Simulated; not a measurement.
# 1T-VSe₂ monolayer: density of states by spin

1T-VSe₂ monolayer, with a = 3.355 Å in the plane. Calculated with the PBEsol functional (a plane-wave cutoff of 420 eV and 12 × 12 × 1 k-points). Moments: V 0.7 μB, on a single atom of the cell; whether another order lies lower isn't shown here. The curves are smoothed (Gaussian, σ = 0.16 eV).

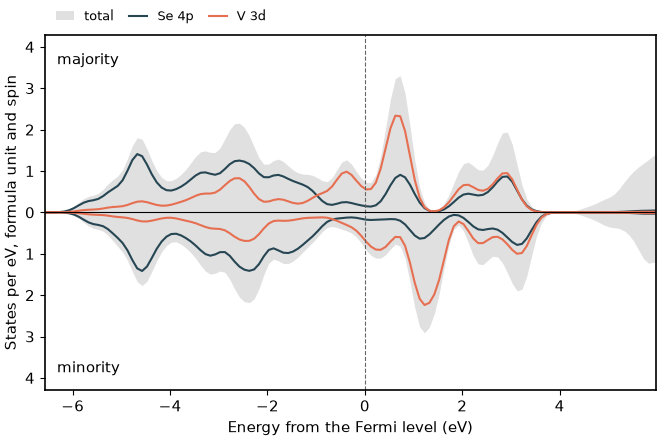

Filled majority states outnumber filled minority ones by 0.71 per formula unit: that is the net spin moment in μB. At the Fermi level the two spins have 0.75 (majority) and 0.87 (minority) states per eV and formula unit. Averaged over filled and empty states, the V 3d states of the two spins are centred at −0.46 and 0.15 eV, an exchange splitting of 0.61 eV. A measurement may find a gap here, which a calculation loses easily through its functional, its magnetic order or a cell that keeps atoms alike.

The real material distorts into a charge-density wave below some temperature, which this small cell can't hold.

Measured cost: 14 s on 4 threads of Intel Xeon at 2.70GHz, shared host (SCF, states at listed k-points, fields at the nuclei and DOS, PBEsol, spin-polarised, VSe2, 3 atoms, k-mesh 12×12×1, cutoff 420 eV).
